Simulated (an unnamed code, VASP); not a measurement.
# GaAs in two plane-wave programs

One calculation is typed for both programs; each brings its own data sets and cutoff. How far apart do they land?

Main program and level: unnamed code; plane waves, with VASP 6.6.1 beside it; zone-centre phonons at PBEsol and relaxation of cell and atoms at PBEsol with D3(BJ).

**1. The starting structure**

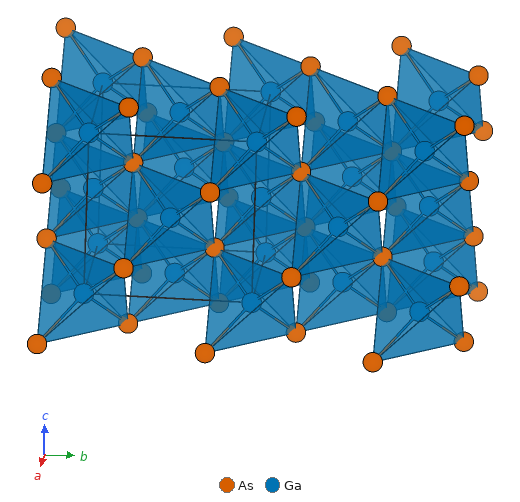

The cell as given, slightly off an axis (arsenic orange, gallium blue). 1×2×1 cells are drawn. This picture shows the conventional cell, with its axes. Some periodic images of atoms are drawn too.

Coordinates:

```
As Ga
1.0
     0.00000    2.83051    2.83051
     2.83051    0.00000    2.83051
     2.83051    2.83051    0.00000
As Ga
1 1
Direct
  0.75000 0.75000 0.75000
  0.00000 0.00000 0.00000
```

**2. VASP: zone-centre phonons, PBEsol**

Second derivatives magnify differences that forces hide, and they need a tight electronic threshold.

Lines of VASP's logs that name or quote its potential files are left out.

Contents of INCAR:

```
SYSTEM = GaAs
PREC = Accurate
ENCUT = 450
EDIFF = 1E-08
NELM = 100
ISMEAR = 0
SIGMA = 0.03
LREAL = .FALSE.
ALGO = Normal
GGA = PS
NBANDS = 15
LORBIT = 11
LWAVE = .FALSE.
LCHARG = .FALSE.
KPAR = 8
IBRION = 8
LEPSILON = .TRUE.
LPEAD = .TRUE.
ISIF = 2
```

Contents of POSCAR:

```
GaAs
1.0
    0.0000000000      2.8305139168      2.8305139168
    2.8305139168      0.0000000000      2.8305139168
    2.8305139168      2.8305139168      0.0000000000
As Ga
1 1
Direct
    0.7500000000      0.7500000000      0.7500000000
    0.0000000000      0.0000000000      0.0000000000
```

Contents of KPOINTS:

```
Automatic mesh
0
Gamma
10 10 10
0 0 0
```

PAW data sets: As and Ga_d (PBE family, release 64).

Run with:

```sh
$ mpirun -np 8 vasp_std
```

Numbers of over 12 decimals in the logs are rounded to 6 here.

Output:

```text
[banner, memory and clock lines left out]
running    8 mpi-ranks, on    1 nodes
 distrk:  each k-point on    1 cores,    8 groups
 distr:  one band on    1 cores,    1 groups

 POSCAR found type information on POSCAR AsGa
 POSCAR found :  2 types and       2 ions
|                                                                             |
|           W    W    AA    RRRRR   N    N  II  N    N   GGGG   !!!           |
|           W    W   A  A   R    R  NN   N  II  NN   N  G    G  !!!           |
|           W    W  A    A  R    R  N N  N  II  N N  N  G       !!!           |
|           W WW W  AAAAAA  RRRRR   N  N N  II  N  N N  G  GGG   !            |
|           WW  WW  A    A  R   R   N   NN  II  N   NN  G    G                |
|           W    W  A    A  R    R  N    N  II  N    N   GGGG   !!!           |
|                                                                             |
|     For optimal performance we recommend to set                             |
|       NCORE = 2 up to number-of-cores-per-socket                            |
|     NCORE specifies how many cores store one orbital (NPAR=cpu/NCORE).      |
|     This setting can greatly improve the performance of VASP for DFT.       |
|     The default, NCORE=1 might be grossly inefficient on modern             |
|     multi-core architectures or massively parallel machines. Do your        |
|     Unfortunately you need to use the default for GW and RPA                |
|     calculations (for HF NCORE is supported but not extensively tested      |
|     yet).                                                                   |
|                                                                             |

|                                                                             |
|               ----> ADVICE to this user running VASP <----                  |
|                                                                             |
|     You enforced a specific xc type in the INCAR file but a different       |
|     [... a line on the potential file left out ...]
|     I HOPE YOU KNOW WHAT YOU ARE DOING!                                     |
|                                                                             |

 LDA part: xc-table for (Slater+PW92), standard interpolation
 POSCAR, INCAR and KPOINTS ok, starting setup
 FFT: planning ... GRIDC
 FFT: planning ... GRID_SOFT
 FFT: planning ... GRID
 WAVECAR not read
 entering main loop
       N       E                     dE             d eps       ncg     rms          rms(c)
DAV:   1     0.783917444820E+02    0.78392E+02   -0.84679E+03  1450   0.152E+03
DAV:   2    -0.309463787624E+01   -0.81486E+02   -0.78167E+02  1571   0.301E+02
DAV:   3    -0.919711720579E+01   -0.61025E+01   -0.60789E+01  1760   0.665E+01
DAV:   4    -0.928780170469E+01   -0.90684E-01   -0.90667E-01  1650   0.916E+00
DAV:   5    -0.928909632709E+01   -0.12946E-02   -0.12946E-02  1851   0.995E-01    0.292E+00
DAV:   6    -0.912323568915E+01    0.16586E+00   -0.23756E-01  2162   0.968E+00    0.172E+00
DAV:   7    -0.909192667923E+01    0.31309E-01   -0.60297E-02  2087   0.214E+00    0.537E-01
DAV:   8    -0.909008981813E+01    0.18369E-02   -0.93535E-03  1809   0.117E+00    0.101E-01
DAV:   9    -0.909024992723E+01   -0.16011E-03   -0.70250E-04  1748   0.347E-01    0.427E-02
DAV:  10    -0.909028044312E+01   -0.30516E-04   -0.52167E-05  2059   0.723E-02    0.229E-02
DAV:  11    -0.909030096793E+01   -0.20525E-04   -0.24479E-05  1536   0.519E-02    0.240E-03
DAV:  12    -0.909030100172E+01   -0.33790E-07   -0.86804E-07  1883   0.145E-02    0.166E-03
DAV:  13    -0.909030103394E+01   -0.32220E-07   -0.19798E-07  1711   0.339E-03    0.573E-04
DAV:  14    -0.909030103223E+01    0.17080E-08   -0.38299E-09  1419   0.476E-04
   1 F= -.90903010E+01 E0= -.90903010E+01  d E =-.153672E-20
 Linear response reoptimize wavefunctions to high precision
DAV:   1    -0.909030105041E+01   -0.18178E-07   -0.85865E-10  1244   0.349E-04
DAV:   2    -0.909030105042E+01   -0.12733E-10   -0.11453E-10   971   0.989E-05
 Linear response to external field (no local field effect), progress :
  Direction:   1
       N       E                     dE             d eps       ncg     rms          rms(c)
RMM:   1    -0.207695421001E+00   -0.20770E+00    0.76013E+00   941   0.885E+00
RMM:   2    -0.202600150195E+01   -0.18183E+01   -0.63136E-03  1250   0.196E+00
RMM:   3    -0.204082343005E+01   -0.14822E-01   -0.31120E-02  1496   0.578E-01
RMM:   4    -0.204120526228E+01   -0.38183E-03   -0.88285E-04  1486   0.126E-01
RMM:   5    -0.204121340903E+01   -0.81467E-05   -0.54172E-05  1459   0.368E-02
[...]
Direction:   2
       N       E                     dE             d eps       ncg     rms          rms(c)
RMM:   1    -0.240467831652E+00   -0.24047E+00    0.78855E+00   951   0.893E+00
RMM:   2    -0.214772092791E+01   -0.19073E+01   -0.50858E-02  1272   0.202E+00
RMM:   3    -0.216091000909E+01   -0.13189E-01   -0.34586E-02  1491   0.587E-01
RMM:   4    -0.216123568336E+01   -0.32567E-03   -0.69566E-04  1489   0.116E-01
RMM:   5    -0.216124463713E+01   -0.89538E-05   -0.47338E-05  1455   0.335E-02
RMM:   6    -0.216124457360E+01    0.63530E-07   -0.34316E-06  1492   0.109E-02
RMM:   7    -0.216124486801E+01   -0.29441E-06   -0.14370E-06  1463   0.347E-03
[...]
change of polarisation eV/A/(eV/A) component  1 :     3.242     1.000     0.496
 dielectric tensor                  component  1 :    13.933     3.990     1.979
 Linear response to external field, progress :
  Direction:   2
       N       E                     dE             d eps       ncg     rms          rms(c)
RMM:   1    -0.209260960116E+00   -0.20926E+00    0.58990E+00  3477   0.796E+00
RMM:   2    -0.169069874655E+01   -0.14814E+01   -0.40922E-02  4575   0.182E+00    0.165E+00
RMM:   3    -0.166081994190E+01    0.29879E-01   -0.33743E-02 10241   0.104E+00    0.981E-01
RMM:   4    -0.172174769840E+01   -0.60928E-01   -0.38988E-02 11523   0.116E+00    0.128E-01
RMM:   5    -0.172701806529E+01   -0.52704E-02   -0.18919E-03  9604   0.277E-01    0.362E-02
RMM:   6    -0.173358644061E+01   -0.65684E-02   -0.26847E-04 10753   0.102E-01    0.204E-02
RMM:   7    -0.173369697628E+01   -0.11054E-03   -0.49730E-05  9908   0.378E-02    0.287E-03
RMM:   8    -0.173418066340E+01   -0.48369E-03   -0.40439E-06 10966   0.117E-02    0.884E-04
RMM:   9    -0.173414119198E+01    0.39471E-04    0.81502E-07 10732   0.389E-03    0.407E-04
RMM:  10    -0.173412100313E+01    0.20189E-04   -0.46320E-07 10872   0.130E-03    0.112E-04
RMM:  11    -0.173411652798E+01    0.44751E-05    0.34926E-07 10737   0.516E-04    0.272E-05
RMM:  12    -0.173411441748E+01    0.21105E-05    0.31954E-07  8889   0.205E-04    0.668E-06
 change of polarisation eV/A/(eV/A) component  2 :     0.936     3.242     0.463
 dielectric tensor                  component  2 :     3.735    13.933     1.846
 Linear response to external field, progress :
  Direction:   3
       N       E                     dE             d eps       ncg     rms          rms(c)
RMM:   1    -0.207090726347E+00   -0.20709E+00    0.59207E+00  3474   0.796E+00
RMM:   2    -0.169059842803E+01   -0.14835E+01   -0.41542E-02  4573   0.182E+00    0.165E+00
RMM:   3    -0.166082645624E+01    0.29772E-01   -0.33780E-02 10241   0.104E+00    0.981E-01
RMM:   4    -0.172179646087E+01   -0.60970E-01   -0.39138E-02 11525   0.116E+00    0.128E-01
RMM:   5    -0.172698522551E+01   -0.51888E-02   -0.18316E-03  9596   0.277E-01    0.363E-02
RMM:   6    -0.173358585436E+01   -0.66006E-02   -0.27658E-04 10748   0.102E-01    0.204E-02
RMM:   7    -0.173369619100E+01   -0.11034E-03   -0.56555E-05  9905   0.379E-02    0.285E-03
RMM:   8    -0.173417640970E+01   -0.48022E-03   -0.65629E-06 10976   0.117E-02    0.867E-04
RMM:   9    -0.173414242000E+01    0.33990E-04    0.24345E-07 10754   0.388E-03    0.414E-04
RMM:  10    -0.173412024384E+01    0.22176E-04   -0.10208E-06 10851   0.132E-03    0.106E-04
RMM:  11    -0.173411673880E+01    0.35050E-05    0.21993E-07 10745   0.527E-04    0.316E-05
RMM:  12    -0.173411434269E+01    0.23961E-05   -0.41778E-09  9110   0.211E-04    0.666E-06
 change of polarisation eV/A/(eV/A) component  3 :     0.765     0.731     3.242
 dielectric tensor                  component  3 :     3.051     2.917    13.933
 Linear response DOF=           2
 Linear response progress:
  Degree of freedom:   1/  2
       N       E                     dE             d eps       ncg     rms          rms(c)
RMM:   1    -0.440262022460E-01   -0.44026E-01    0.64742E-02 11244   0.150E+00
RMM:   2    -0.434524919142E-01    0.57371E-03   -0.41400E-03  9145   0.386E-01    0.807E-02
RMM:   3    -0.434323674341E-01    0.20124E-04   -0.35929E-04 10273   0.121E-01    0.451E-02
RMM:   4    -0.436338117348E-01   -0.20144E-03   -0.90281E-05 10197   0.532E-02    0.410E-03
RMM:   5    -0.436370336205E-01   -0.32219E-05   -0.98301E-06 10611   0.159E-02    0.230E-03
RMM:   6    -0.436251274335E-01    0.11906E-04   -0.58736E-07 10226   0.491E-03    0.613E-04
RMM:   7    -0.436243987453E-01    0.72869E-06   -0.13234E-07 10427   0.172E-03    0.232E-04
RMM:   8    -0.436236509084E-01    0.74784E-06   -0.36885E-07 10057   0.697E-04    0.424E-05
RMM:   9    -0.436236008586E-01    0.50050E-07   -0.36291E-07 10477   0.246E-04    0.110E-05
RMM:  10    -0.436235585770E-01    0.42282E-07   -0.44329E-07 10295   0.977E-05    0.346E-06
RMM:  11    -0.436235622384E-01   -0.36614E-08   -0.43108E-07 10273   0.407E-05    0.104E-06
RMM:  12    -0.436235611972E-01    0.10412E-08   -0.43732E-07  9727   0.208E-05    0.481E-07
RMM:  13    -0.436235593237E-01    0.18735E-08   -0.43764E-07  6581   0.121E-05    0.392E-07
RMM:  14    -0.436235566146E-01    0.27092E-08   -0.43773E-07  5962   0.907E-06    0.595E-08
 first order change of Fermi-energy   0.82110E-01
 force on displaced ion       1 direction 1 :  -9.169   0.000   0.000
 Born effective charge ion    1 direction 1 :  -2.112   0.000   0.000
 Linear response progress:
  Degree of freedom:   2/  2
       N       E                     dE             d eps       ncg     rms          rms(c)
RMM:   1    -0.165090750518E+00   -0.16509E+00    0.73887E-02  6500   0.801E+00
RMM:   2    -0.163610984492E+00    0.14798E-02   -0.24672E-02  9770   0.133E+00    0.426E-02
RMM:   3    -0.163851750540E+00   -0.24077E-03   -0.33131E-03 10212   0.384E-01    0.276E-02
RMM:   4    -0.163618484379E+00    0.23327E-03   -0.13224E-03 10818   0.162E-01    0.756E-03
RMM:   5    -0.163615727164E+00    0.27572E-05   -0.99923E-05 10710   0.404E-02    0.370E-03
RMM:   6    -0.163615726853E+00    0.31069E-09   -0.37110E-05 10467   0.150E-02    0.386E-04
RMM:   7    -0.163611310913E+00    0.44159E-05   -0.23657E-06 10608   0.628E-03    0.252E-04
RMM:   8    -0.163613001116E+00   -0.16902E-05   -0.76898E-06 10358   0.265E-03    0.533E-05
RMM:   9    -0.163612740187E+00    0.26093E-06   -0.13334E-06 10640   0.117E-03    0.208E-05
RMM:  10    -0.163612818537E+00   -0.78350E-07   -0.10790E-06 10628   0.528E-04    0.747E-06
RMM:  11    -0.163612672365E+00    0.14617E-06   -0.25207E-07 10378   0.249E-04    0.260E-06
RMM:  12    -0.163612729699E+00   -0.57334E-07   -0.76116E-07 10646   0.126E-04    0.214E-06
RMM:  13    -0.163612688975E+00    0.40723E-07   -0.17997E-07 10696   0.684E-05    0.107E-06
RMM:  14    -0.163612700761E+00   -0.11786E-07   -0.18683E-07 10796   0.420E-05    0.273E-07
RMM:  15    -0.163612693816E+00    0.69447E-08   -0.14102E-07  9350   0.281E-05    0.242E-07
RMM:  16    -0.163612686023E+00    0.77933E-08   -0.54199E-08  7796   0.224E-05    0.323E-08
 first order change of Fermi-energy  -0.83689E-01
 force on displaced ion       2 direction 1 :  -9.125  -0.000  -0.000
 Born effective charge ion    2 direction 1 :   2.111   0.000   0.000
 Born effective charges drift removed
 Linear response finished
```

From OUTCAR (step 2):

```text
ion  position               nearest neighbor table
   1  0.750  0.750  0.750-   2 2.45   2 2.45   2 2.45   2 2.45
   2  0.000  0.000  0.000-   1 2.45   1 2.45   1 2.45   1 2.45

  LATTYP: Found a face centered cubic cell.
 ALAT       =     5.6610278336

 Subroutine GETGRP returns: Found 24 space group operations
 (whereof 24 operations were pure point group operations)

The static configuration has the point symmetry T_d .

 Found     47 irreducible k-points:

   k-points           NKPTS =     47   k-points in BZ     NKDIM =     47   number of bands    NBANDS=     15

   dimension x,y,z NGX =    28 NGY =   28 NGZ =   28
   dimension x,y,z NGXF=    56 NGYF=   56 NGZF=   56

   ENCUT  =  450.0 eV  33.07 Ry    5.75 a.u.   6.92  6.92  6.92*2*pi/ulx,y,z

   NELECT =      18.0000    total number of electrons

 k-points in reciprocal lattice and weights: Automatic mesh
   0.00000000  0.00000000  0.00000000       0.001
   0.10000000  0.00000000  0.00000000       0.008
   0.20000000  0.00000000  0.00000000       0.008
   0.30000000  0.00000000  0.00000000       0.008
   0.40000000  0.00000000  0.00000000       0.008
   0.50000000  0.00000000  0.00000000       0.004
   0.10000000  0.10000000  0.00000000       0.006
   0.20000000  0.10000000  0.00000000       0.024
   0.30000000  0.10000000  0.00000000       0.024
[...]
-0.30000000  0.40000000  0.20000000       0.024
  -0.30000000  0.50000000  0.20000000       0.012

 average (electrostatic) potential at core
       1 -50.2491       2 -66.2573

  Total        0.0003240      0.0003240      0.0003240      0.0000000     -0.0000000      0.0000000
  in kB        0.0114450      0.0114450      0.0114450      0.0000000     -0.0000000      0.0000000
  external PRESSURE =       0.0114450 kB  Pullay stress =       0.0000000 kB

  energy-cutoff  :      450.00
  volume of cell :       45.36
      direct lattice vectors                 reciprocal lattice vectors
     0.000000000  2.830513917  2.830513917    -0.176646367  0.176646367  0.176646367
     2.830513917  0.000000000  2.830513917     0.176646367 -0.176646367  0.176646367
     2.830513917  2.830513917  0.000000000     0.176646367  0.176646367 -0.176646367

 POSITION                                       TOTAL-FORCE (eV/Angst)
 -----------------------------------------------------------------------------------
      4.24577      4.24577      4.24577        -0.000000     -0.000000     -0.000000
      0.00000      0.00000      0.00000         0.000000      0.000000      0.000000
 -----------------------------------------------------------------------------------
    total drift:                               -0.000001     -0.000001     -0.000000

 MACROSCOPIC STATIC DIELECTRIC TENSOR (including local field effects in DFT)
 ------------------------------------------------------
          13.932861    -0.000000     0.000000
           0.000000    13.932861    -0.000000
          -0.000000     0.000000    13.932861
 ------------------------------------------------------

 PIEZOELECTRIC TENSOR (including local field effects)  for field in x, y, z        (C/m^2)
          XX          YY          ZZ          XY          YZ          ZX
  --------------------------------------------------------------------------------
  x    -0.00000     0.00000     0.00000     0.00000     0.82303     0.00000
  y     0.00000     0.00000     0.00000     0.00000     0.00000     0.82303
  z     0.00000     0.00000     0.00000     0.82303     0.00000     0.00000

 BORN EFFECTIVE CHARGES (including local field effects) (in |e|, cummulative output)
 ---------------------------------------------------------------------------------
 ion    1
    1    -2.11611     0.00000     0.00000
    2    -0.00000    -2.11611     0.00000
    3     0.00000    -0.00000    -2.11611
 ion    2
    1     2.11611    -0.00000    -0.00000
    2     0.00000     2.11611     0.00000
    3    -0.00000     0.00000     2.11611

 Eigenvectors and eigenvalues of the dynamical matrix
 ----------------------------------------------------

   1 f  =    7.867359 THz    49.432072 2PiTHz  262.426836 cm-1    32.536766 meV
             X         Y         Z           dx          dy          dz
      4.245771  4.245771  4.245771     0.000000    0.695152    0.000000
      0.000000  0.000000  0.000000     0.000000   -0.718863    0.000000

   2 f  =    7.867359 THz    49.432072 2PiTHz  262.426836 cm-1    32.536766 meV
             X         Y         Z           dx          dy          dz
      4.245771  4.245771  4.245771    -0.695152    0.000000    0.000000
      0.000000  0.000000  0.000000     0.718863    0.000000    0.000000

   3 f  =    7.867359 THz    49.432072 2PiTHz  262.426836 cm-1    32.536766 meV
             X         Y         Z           dx          dy          dz
      4.245771  4.245771  4.245771     0.000000    0.000000   -0.695152
      0.000000  0.000000  0.000000     0.000000    0.000000    0.718863

   4 f/i=    0.009504 THz     0.059718 2PiTHz    0.317031 cm-1     0.039307 meV
             X         Y         Z           dx          dy          dz
      4.245771  4.245771  4.245771     0.718863    0.000000    0.000000
      0.000000  0.000000  0.000000     0.695152    0.000000    0.000000

   5 f/i=    0.009504 THz     0.059718 2PiTHz    0.317031 cm-1     0.039307 meV
             X         Y         Z           dx          dy          dz
      4.245771  4.245771  4.245771     0.000000   -0.718863    0.000000
      0.000000  0.000000  0.000000     0.000000   -0.695152    0.000000

   6 f/i=    0.009504 THz     0.059718 2PiTHz    0.317031 cm-1     0.039307 meV
             X         Y         Z           dx          dy          dz
      4.245771  4.245771  4.245771     0.000000    0.000000    0.718863
      0.000000  0.000000  0.000000     0.000000    0.000000    0.695152

 MACROSCOPIC STATIC DIELECTRIC TENSOR IONIC CONTRIBUTION
 ------------------------------------------------------
           1.953173     0.000000     0.000000
           0.000000     1.953173    -0.000000
           0.000000    -0.000000     1.953173
 ------------------------------------------------------

 ELASTIC MODULI CONTR FROM IONIC RELAXATION (kBar)
 Direction    XX          YY          ZZ          XY          YZ          ZX
 --------------------------------------------------------------------------------
 XX          -0.0000     -0.0000     -0.0000      0.0000      0.0000     -0.0000
 YY          -0.0000     -0.0000     -0.0000      0.0000      0.0000     -0.0000
 ZZ          -0.0000     -0.0000     -0.0000     -0.0000      0.0000     -0.0000
 XY           0.0000      0.0000     -0.0000   -182.2480     -0.0000     -0.0000
 YZ           0.0000      0.0000      0.0000     -0.0000   -182.2480     -0.0000
 ZX          -0.0000     -0.0000     -0.0000     -0.0000     -0.0000   -182.2480
 --------------------------------------------------------------------------------

 PIEZOELECTRIC TENSOR IONIC CONTR  for field in x, y, z        (C/m^2)
          XX          YY          ZZ          XY          YZ          ZX
  --------------------------------------------------------------------------------
  x     0.00000     0.00000     0.00000    -0.00000    -0.56140    -0.00000
  y    -0.00000    -0.00000    -0.00000    -0.00000    -0.00000    -0.56140
  z     0.00000     0.00000    -0.00000    -0.56140    -0.00000     0.00000
```

(Part 1 of 2 ends here.)

[Lines on the potential files, build, host, timing and source positions are cut from VASP's logs without a mark.]

[Logs are printed without paths, hosts, clocks, repeated set-up lines and the standing remarks that a program may print on its own settings, such as how far it seeks lower states.]

[Hosts, paths, dates, database ids (printed as entryN), source tags and the programs' standing remarks are cut or masked in the printed files.]
